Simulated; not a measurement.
## Moving the knobs of a GW run on InAgTe2 (I-42d)

A base run on InAgTe2 (I-42d), then changed inputs.

Main program and level: unnamed code; G0W0 on PBE, plane waves, PAW.

In doubt: one-shot GW on d or f shells is unsure, so the values of those runs are not to be relied on.

## Step 1: The starting structure

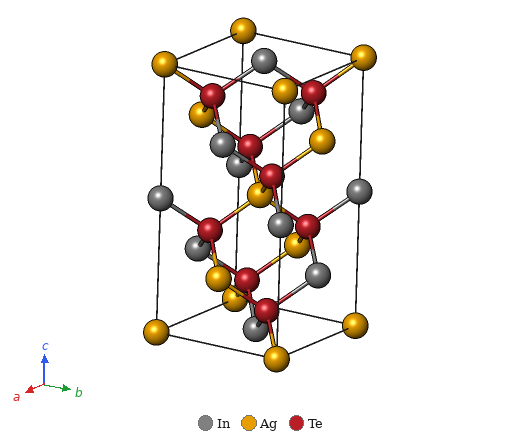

Start, viewed from a free direction; indium grey, silver orange, tellurium red. This picture shows the conventional cell, with its axes. Bonds to atoms that aren't drawn are left out. Some periodic images of atoms are drawn too.

Geometry: measured cell, ions relaxed with PBE. The runs that relaxed it are not among those shown. Spin-orbit coupling is left out unless a step names it. The default PAW set here is soft_2. Its files were made with PBE.

## Step 2: The base run: 4×4×4 mesh, 461 empty bands, screening to 84 eV

Now the one-shot GW correction: screening in the RPA, then the self-energy of the levels asked for.

Input file input.yaml:

```yaml
crystal:
  lattice:
    - [-3.2336, 3.2336, 6.31655]
    - [3.2336, -3.2336, 6.31655]
    - [3.2336, 3.2336, -6.31655]
  atoms:
    - { symbol: In, position: [0.5, 0.5, 0.0] }
    - { symbol: In, position: [0.25, 0.75, 0.5] }
    - { symbol: Ag, position: [0.0, 0.0, 0.0] }
    - { symbol: Ag, position: [0.75, 0.25, 0.5] }
    - { symbol: Te, position: [0.375, 0.3681084196, 0.4931084196] }
    - { symbol: Te, position: [0.6318915804, 0.125, 1.0068915804] }
    - { symbol: Te, position: [0.875, 0.8818915804, 0.5068915804] }
    - { symbol: Te, position: [0.1181084196, 0.625, -0.0068915804] }
kpoints:
  mp_grid: { grid: [4, 4, 4] }
hamiltonian:
  xc: pbe
scf:
  occupations: { method: fixed }
gw:
  n_empty_bands: 461
  ecut_chi: 84
  qp_bands: [v2, c2]
  qp_kpoints: band_edges
  screening: { model: contour_deformation }
```

On the command line:

```console
> dft run input.yaml --threads 24 --pin off --max-ram 82944MiB --backend cuda --events-out ev --progress --plain --runs-dir out --devices 1 --max-vram 78GiB
```

Numbers of over 12 decimals in the logs are rounded to 6 here.

The program printed:

```text
GPUs: using 1 of 1 available (devices: 1).
Engine: dft, aarch64-unknown-linux-gnu
Pseudopotentials: kind: paw
Pseudopotential: In, paw, valence charge 13, recommended cutoff 420 eV (normal), In.paw
Pseudopotential: Ag, paw, valence charge 19, recommended cutoff 420 eV (normal), Ag.paw
Pseudopotential: Te, paw, valence charge 16, recommended cutoff 420 eV (normal), Te.paw
Functional definition: PBE
  parameter kappa = 0.804
  parameter beta = 0.066725
  exchange = pbe_x(kappa = kappa, mu = beta*pi^2/3)
  correlation = pbe_c(beta = beta)
[...]
Crystal: 8 atoms, lattice volume = 264.188 Å³
Basis set: ecut = 420 eV, 5149 PW (Γ)
Bands: 77, of which v1, the nominal top of the filled ones, is band 64 counted from 1 (63 counted from 0)
Symmetry: 8 space group operations
Space group: I-42d (ITA 122), of the structure as read, at distance tolerance 6.4e-5 Å
k-points: 13 of 64 (time reversal used)
Non-local potential: In, projectors of the file, l = 0: 2, l = 1: 2, l = 2: 2, l = 3: 2
Non-local potential: Ag, projectors of the file, l = 0: 3, l = 1: 2, l = 2: 2, l = 3: 1
Non-local potential: Te, projectors of the file, l = 0: 2, l = 1: 2, l = 2: 2, l = 3: 2
PAW form: soft (Blöchl's): semilocal exchange-correlation on the pseudo side does not see the compensation charge
PAW one-centre angular grid: In, 590 points (default); XC on 64 Gauss nodes
PAW one-centre angular grid: Ag, 590 points (default); XC on 64 Gauss nodes
PAW one-centre angular grid: Te, 590 points (default); XC on 64 Gauss nodes
Initial density: superposition of atomic densities (neutral atoms: chi_scale 0, normalization atom), corrected by the library's trained network
Initial wavefunctions: pseudopotential atomic-orbital guess
[...]
Functional: x = pbe(κ = 0.804, μ = 0.219515), c = pbe(β = 0.066725)
SCF iter   1: F=—  HF=-54298.812613 eV  |F-HF|=—  |Δ(HF+E_count)|=         —  Δρ=8.20e-4  dr2=2.89e-3  ethr=1.77e-3  ⟨swp⟩=5.0  Hψ=3159  notcnv=0  defer=143
preconditioner: auto → Resta (q_TF=auto, 2.418 Å⁻¹)  ε∞=3.9  [insulator: Δε(μ)=0.164 eV  Ē_g=11.357 eV  n_scr=68 (ndim 8)  ℏωp=19.4 eV  f_vac=0.146  ε∞_Penn≈3.9]
SCF iter   2: F=—  HF=-54298.813109 eV  |F-HF|=—  |Δ(HF+E_count)|=   4.97e-4  Δρ=4.66e-4  dr2=7.28e-4  ethr=2.26e-6  ⟨swp⟩=3.5  Hψ=2490  notcnv=0  defer=143
SCF iter   3: F=—  HF=-54298.813541 eV  |F-HF|=—  |Δ(HF+E_count)|=   4.31e-4  Δρ=2.25e-4  dr2=1.51e-4  ethr=5.69e-7  ⟨swp⟩=2.0  Hψ=1741  notcnv=0  defer=143
SCF iter   4: F=—  HF=-54298.813585 eV  |F-HF|=—  |Δ(HF+E_count)|=   4.45e-5  Δρ=5.99e-5  dr2=1.54e-5  ethr=1.18e-7  ⟨swp⟩=2.0  Hψ=1715  notcnv=0  defer=139
SCF iter   5: F=—  HF=-54298.813612 eV  |F-HF|=—  |Δ(HF+E_count)|=   2.64e-5  Δρ=2.42e-5  dr2=2.73e-6  ethr=1.20e-8  ⟨swp⟩=2.0  Hψ=1247  notcnv=0  defer=115
[...]
Harris-Foulkes:  -54298.813617 eV  (|F-HF|=3.18e-8)
Internal energy: -54298.813617 eV  (E = F + TS)
E sigma→0 (E₀):  -54298.813617 eV
Fermi energy:    7.811645 eV
--- Per-component energies (eV) ---
  E_band       = -2018.407611
  E_kinetic    = 2264.546464
[...]
k-point 12: bands = ["-83.5258", "-83.5258", "-47.0343", "-47.0343", "-47.0187", "-47.0187", "-47.0186", "-47.0186", "-28.8640", "-28.8640", "-28.8633", "-28.8633", "-28.8633", "-28.8633", "-28.8632", "-28.8632", "-28.7956", "-28.7956", "-28.7954", "-28.7954", "-28.7699", "-28.7699", "-28.7692", "-28.7692", "-28.7541", "-28.7541", "-28.7538", "-28.7538", "-7.0599", "-7.0599", "-7.0258", "-7.0258", "-6.9655", "-6.96 [...]
--- G₀W₀: contour deformation, 9 samples at zero and on the imaginary axis and 2 off it, 64 q-points, 461 empty bands' worth ---
  eigenvalues of the whole cell's RPA ε∞ on this k-mesh (on a slab, of 1 + 4πα/V) = 75.6415, 75.6415, 298.0148; static W/v taken at q = 0 is 0.008421
  bands read: the sum over 525 bands ends inside a degenerate multiplet in 4 slots, whose members it reads at an even weight; the widest, k=2: bands 525 to 526 (counted from 1) at 1/2 each
  gw.qp_kpoints: band_edges: 8 of 13 stored k-points solved, in 1 pass; an edge of the gap read off the rows below is read off those points alone
    valence top: of the k-points left out ik 8 came nearest to being solved in a further pass, in band 63 (counted from 1, as in the quasiparticle table): it holds the edge there only if its correction is more favourable than any solved in that band by at least 0.524 eV; those differ by 0.108 eV
    conduction bottom: of the k-points left out ik 7 came nearest to being solved in a further pass, in band 66 (counted from 1, as in the quasiparticle table): it holds the edge there only if its correction is more favourable than any solved in that band by at least 1.095 eV; those differ by 0.052 eV
  `?` marks the rows in doubt; gw_qp.tsv's column doubts and the gw_qp event give each row's grounds
    ik  band        ε_KS         Σx   Σc(E_QP)       V_xc       Z   E_QP_lin       E_QP  E_QP is
     0    63      7.6952   -19.6939     1.7249   -17.7090  0.7111     7.4266     7.4352  root
     0    64      7.8116   -19.8347     1.7772   -17.7957  0.7106     7.5411     7.5498  root
     0    65      7.9789   -10.5939    -3.1689   -13.9293  0.7330     8.1503     8.1454  root
     0    66      9.6392   -10.1894    -3.4609   -13.7973  0.7182     9.7892     9.7863  root
     1    63      7.0676   -19.1394     2.1704   -16.6303  0.6993     6.7116     6.7289  root
     1    64      7.5192   -19.5368     1.8543   -17.3955  0.7089     7.2211     7.2321  root
     1    65      9.2217   -11.2302    -3.2275   -14.6418  0.7179     9.4097     9.4057  root
     1    66      9.6632    -9.9722    -3.5407   -13.6782  0.7179     9.8336     9.8285  root
[...]
3    65      9.1678   -11.7598    -3.0613   -14.9912  0.7186     9.3416     9.3378  root ?
[...]
12    63      6.7502   -19.0658     2.3585   -16.3389  0.6951     6.3601     6.3818  root
    12    64      6.7502   -19.0658     2.3585   -16.3389  0.6951     6.3601     6.3818  root
    12    65      9.3339   -10.7957    -3.2730   -14.2169  0.7193     9.4851     9.4821  root
    12    66      9.3339   -10.7957    -3.2730   -14.2169  0.7193     9.4851     9.4821  root
[key lines of the parts left out:]
SCF converged after 7 iterations
Free energy (F): -54298.813617 eV
```

The job ended after 23 s (1 × NVIDIA GB200 (shared by 2 runs) with 24 threads of Arm Neoverse V2, shared host; peak memory 2.6 GiB).

Numbers from this step:

```
bands summed                                 : 525
RPA ε∞ on this mesh (eigenvalues)            : 75.64, 75.64, 298.0
plane waves in the screening matrix          : 445
q-points in the mesh                         : 64
G0W0 gap on the mesh                         : 0.5956 eV
k of the valence top                         : 0, 0, 0
k of the conduction bottom                   : 0, 0, 0
starting gap on the mesh                     : 0.1673 eV
Z at the valence top                         : 0.7106
Z at the conduction bottom                   : 0.7330
least direct G0W0 gap on the computed points : 0.5956 eV
```

The gap on the mesh goes from 0.17 eV to 0.60 eV, a correction of +0.43 eV. Between the two edge states, bare exchange in place of the xc potential would open the gap by 5.37 eV, and correlation takes back 4.95 eV.

## Step 3: Variant: wider window of levels

input.yaml: that of step 2 with these lines changed.

```diff
@@ -21,6 +21,6 @@
 gw:
-  n_empty_bands: 461
-  ecut_chi: 84
-  qp_bands: [v2, c2]
-  qp_kpoints: band_edges
+  n_empty_bands: 599
+  ecut_chi: 100
+  qp_bands: [v8, c6]
+  qp_kpoints: [[0, 0, 0]]
   screening: { model: contour_deformation }
```

The program printed:

```text
GPUs: using 1 of 1 available (devices: 1).
[...]
device memory: the entry about to start is reckoned to put 12.4 GiB on a device that reports 169.5 GiB free (of which the cap on the GPU budget leaves the run 78.0 GiB)
GPU FFT provider: cuFFT
GPU libraries: cuBLAS 13.8.1, cuFFT 12.4.0, cuSOLVER 12.3.2
GPU matrix products: emulated (plane waves: as basis.precision tells), large ones in fixed point in workspaces of 1.00 GiB
Crystal: 8 atoms, lattice volume = 264.188 Å³
Basis set: ecut = 420 eV, 5149 PW (Γ)
Bands: 77, of which v1, the nominal top of the filled ones, is band 64 counted from 1 (63 counted from 0)
[... 1 set-up line as in the run before ...]
[...]
k-points: 13 of 64 (time reversal used)
[...]
GPU buffer pool allocated for 157464 grid points (all kernels)
GPU transforms: local potential and band sums: pruned to the plane-wave sphere, on 54×54×54
[...]
SCF iter   1: F=—  HF=-54298.812613 eV  |F-HF|=—  |Δ(HF+E_count)|=         —  Δρ=8.20e-4  dr2=2.89e-3  ethr=1.77e-3  ⟨swp⟩=5.0  Hψ=3159  notcnv=0  defer=143
[...]
SCF iter   7: F=-54298.813617 eV  HF=-54298.813617 eV  |F-HF|=3.18e-8  |Δ(HF+E_count)|=   3.11e-7  Δρ=2.84e-6  dr2=2.10e-8  ethr=7.81e-11  ⟨swp⟩=12.1  Hψ=4421  notcnv=0
SCF 1 converged in 7 iterations: F = -54298.813617 eV  dr2 = 2.10e-8
[...]
NSCF: frozen V_eff on 13 k-points
[...]
G₀W₀ screening: q 1/13
[... further progress lines ...]
[...]
SCF converged after 7 iterations
Free energy (F): -54298.813617 eV
[...]
Internal energy: -54298.813617 eV  (E = F + TS)
E sigma→0 (E₀):  -54298.813617 eV
Fermi energy:    7.811645 eV
[...]
--- Band table (eV; the first three rows and the last of 13) ---
  k-point 0: bands = [... 60 lower, 5.7512, 7.6952, 7.6952, 7.8116, 7.9789, 9.6392, 9.7882, 11.2746, ... 9 higher]
  k-point 1: bands = [... 60 lower, 6.2382, 6.3648, 7.0676, 7.5192, 9.2217, 9.6632, 10.6746, 10.9833, ... 9 higher]
  k-point 2: bands = [... 60 lower, 6.8190, 6.8190, 7.2284, 7.2284, 8.7394, 8.7394, 10.6435, 10.6435, ... 9 higher]
  k-point 12: bands = [... 60 lower, 6.4320, 6.4320, 6.7502, 6.7502, 9.3339, 9.3339, 9.8385, 9.8385, ... 9 higher]
[...]
0    57      4.7057   -15.3234     2.2586   -12.6052  0.6737     4.2087     4.2461  root
     0    58      5.1828   -21.3571     3.1907   -17.7197  0.6727     4.7035     4.7360  root
     0    59      5.4343   -22.2711     3.3499   -18.4851  0.6660     4.9640     4.9982  root
     0    60      5.7512   -18.1047     2.5982   -15.0471  0.6762     5.2505     5.2917  root
     0    61      5.7512   -18.1047     2.5982   -15.0471  0.6762     5.2505     5.2917  root
     0    62      7.6952   -19.6939     1.6506   -17.7090  0.7104     7.3446     7.3608  root
     0    63      7.6952   -19.6939     1.6506   -17.7090  0.7104     7.3446     7.3608  root
     0    64      7.8116   -19.8347     1.7027   -17.7957  0.7100     7.4589     7.4753  root
     0    65      7.9789   -10.5939    -3.2429   -13.9293  0.7325     8.0722     8.0714  root
     0    66      9.6392   -10.1894    -3.5222   -13.7973  0.7177     9.7256     9.7249  root
     0    67      9.7882    -6.8285    -3.4950   -10.2165  0.7348     9.6825     9.6813  root
     0    68     11.2746    -7.4728    -4.0921   -11.6297  0.7125    11.3399    11.3395  root
     0    69     11.2746    -7.4728    -4.0921   -11.6297  0.7125    11.3399    11.3395  root
     0    70     11.5247    -7.2306    -4.0883   -11.3763  0.7172    11.5823    11.5820  root
```

Elapsed: 30 s, on 1 × NVIDIA GB200 (shared by 2 runs) with 24 threads; peak memory 2.7 GiB.

Absolute levels on the run's own zero. QP, by row:

```
k index  band  KS (eV)  Sigma_x (eV)  Sigma_c (eV)  Vxc (eV)       Z  QP linearised (eV)  QP (eV)  source  doubts
      0    57    4.706        -15.32         2.259    -12.61  0.6737               4.209    4.246    root        
      0    58    5.183        -21.36         3.191    -17.72  0.6727               4.704    4.736    root        
      0    59    5.434        -22.27          3.35    -18.49   0.666               4.964    4.998    root        
      0    60    5.751         -18.1         2.598    -15.05  0.6762                5.25    5.292    root        
      0    61    5.751         -18.1         2.598    -15.05  0.6762                5.25    5.292    root        
      0    62    7.695        -19.69         1.651    -17.71  0.7104               7.345    7.361    root        
      0    63    7.695        -19.69         1.651    -17.71  0.7104               7.345    7.361    root        
      0    64    7.812        -19.83         1.703     -17.8    0.71               7.459    7.475    root        
      0    65    7.979        -10.59        -3.243    -13.93  0.7325               8.072    8.071    root        
      0    66    9.639        -10.19        -3.522     -13.8  0.7177               9.726    9.725    root        
      0    67    9.788        -6.829        -3.495    -10.22  0.7348               9.682    9.681    root        
      0    68    11.27        -7.473        -4.092    -11.63  0.7125               11.34    11.34    root        
      0    69    11.27        -7.473        -4.092    -11.63  0.7125               11.34    11.34    root        
      0    70    11.52        -7.231        -4.088    -11.38  0.7172               11.58    11.58    root
```

Against the base:

```
              setting        base      variant
          empty bands         461          599
screening cutoff (eV)          84          100
         levels asked    v2 to c2     v8 to c6
         points asked  band edges  [[0, 0, 0]]
```

## Step 4: Variant: wavefunction cutoff

input.yaml: that of step 3 with these lines changed.

```diff
@@ -23,4 +23,6 @@
   ecut_chi: 100
-  qp_bands: [v8, c6]
-  qp_kpoints: [[0, 0, 0]]
+  qp_bands: [v2, c2]
+  qp_kpoints: band_edges
   screening: { model: contour_deformation }
+basis:
+  ecutwfc: 600
```

The program printed:

```text
GPUs: using 1 of 1 available (devices: 1).
[...]
Crystal: 8 atoms, lattice volume = 264.188 Å³
Basis set: ecut = 600 eV, 8757 PW (Γ)
Bands: 77, of which v1, the nominal top of the filled ones, is band 64 counted from 1 (63 counted from 0)
[... 1 set-up line as in the run before ...]
[...]
k-points: 13 of 64 (time reversal used)
[...]
SCF iter   1: F=—  HF=-54298.824978 eV  |F-HF|=—  |Δ(HF+E_count)|=         —  Δρ=8.72e-4  dr2=2.94e-3  ethr=1.77e-3  ⟨swp⟩=5.0  Hψ=3182  notcnv=0  defer=143
[...]
SCF iter   7: F=-54298.825907 eV  HF=-54298.825907 eV  |F-HF|=3.23e-8  |Δ(HF+E_count)|=   3.43e-7  Δρ=3.03e-6  dr2=2.30e-8  ethr=7.81e-11  ⟨swp⟩=12.2  Hψ=4568  notcnv=0
SCF 1 converged in 7 iterations: F = -54298.825907 eV  dr2 = 2.30e-8
[...]
G₀W₀ screening: q 1/13
[... further progress lines ...]
[...]
SCF converged after 7 iterations
Free energy (F): -54298.825907 eV
[...]
Internal energy: -54298.825907 eV  (E = F + TS)
E sigma→0 (E₀):  -54298.825907 eV
Fermi energy:    7.811206 eV
[...]
0    63      7.6948   -19.6932     1.6489   -17.7081  0.7104     7.3421     7.3586  root
     0    64      7.8112   -19.8338     1.7010   -17.7946  0.7099     7.4563     7.4730  root
     0    65      7.9787   -10.5933    -3.2435   -13.9286  0.7325     8.0713     8.0705  root
     0    66      9.6388   -10.1885    -3.5233   -13.7962  0.7177     9.7240     9.7233  root
     1    63      7.0672   -19.1384     2.1099   -16.6292  0.6988     6.6410     6.6678  root
     1    64      7.5187   -19.5361     1.7819   -17.3946  0.7083     7.1393     7.1592  root
     1    65      9.2214   -11.2300    -3.3053   -14.6415  0.7173     9.3288     9.3276  root
     1    66      9.6628    -9.9718    -3.6054   -13.6777  0.7174     9.7643     9.7633  root
[...]
12    63      6.7498   -19.0646     2.2998   -16.3376  0.6946     6.2901     6.3226  root
    12    64      6.7498   -19.0646     2.2998   -16.3376  0.6946     6.2901     6.3226  root
    12    65      9.3336   -10.7949    -3.3384   -14.2159  0.7188     9.4169     9.4162  root
    12    66      9.3336   -10.7949    -3.3384   -14.2159  0.7188     9.4169     9.4162  root
```

Run time: 52 s. Hardware: 1 × NVIDIA GB200 (shared by 2 runs) with 24 threads; peak memory 3.7 GiB; 2.3 min of CPU time.

The G0W0 gap on the mesh is 0.597 eV.

Against the base:

```
              setting  base  variant
          empty bands   461      599
screening cutoff (eV)    84      100
         typed cutoff     -      600
```

```
                                    quantity  variant   base
                    starting gap on the mesh    0.167  0.167
                        G0W0 gap on the mesh    0.597  0.596
least direct G0W0 gap on the computed points    0.597  0.596
                        Z at the valence top    0.710  0.711
                  Z at the conduction bottom    0.732  0.733
```

## Step 5: What came out

```json
{"base": "0.60 eV, 23 s", "wider window of levels": "direct gap at the listed points 0.60 eV, 30 s", "wavefunction cutoff": "0.60 eV, 52 s"}
```

In words: Wider window of levels: only the listed points were computed; the least direct gap there is 0.60 eV, with empty bands, screening cutoff, levels asked and points asked changed against the base. Wavefunction cutoff: the gap moves by +0.002 eV and the time by a factor of 2.3 (the plane-wave cutoff goes from 420 to 600 eV). The variant differs from the base in empty bands, screening cutoff and typed cutoff together, so the change can't be laid to one of them. All runs here use a coarse mesh and modest cutoffs; they test settings and are not final values. The 4×4×4 mesh is coarse for this cell (its supercell is 31 Å along the shortest edge). The RPA ε∞ on it, from the PBE start, is 75.64 and 298.01; such meshes misread the long-range screening, most where the gap is narrow. With atoms this heavy and so narrow a gap, spin-orbit coupling can invert the bands. These scalar-relativistic gaps are then model values, not to be set against experiment, and a spin-orbit change taken from DFT can't simply be added. On this mesh the RPA ε∞ passes 90, more than nearly any semiconductor shows; a coarse mesh does this where one point with a narrow direct gap carries much weight. The screening is then too strong, and the G0W0 gap should not be taken as the material's. A d shell, filled or nearly so, lies near the gap. One-shot GW converges very slowly in bands there, not always from below, and on a semilocal start the gap tends to come out low; starts rich in exact exchange can overshoot instead.

[Paths, hosts, dates, memory and timing lines, banners, echoed tables and standing remarks are left out of the program output.]

[Logs are printed without paths, hosts, clocks, repeated set-up lines and the standing remarks that a program may print on its own settings, such as how far it seeks lower states.]

[Runs of the session that timed out or met a known fault of the program may be left out.]

[Cells called generated may have been cut or substituted from an entry of the Crystallography Open Database or the Materials Project.]

[Hosts, paths, dates, database ids (printed as entryN), source tags and the programs' standing remarks are cut or masked in the printed files.]
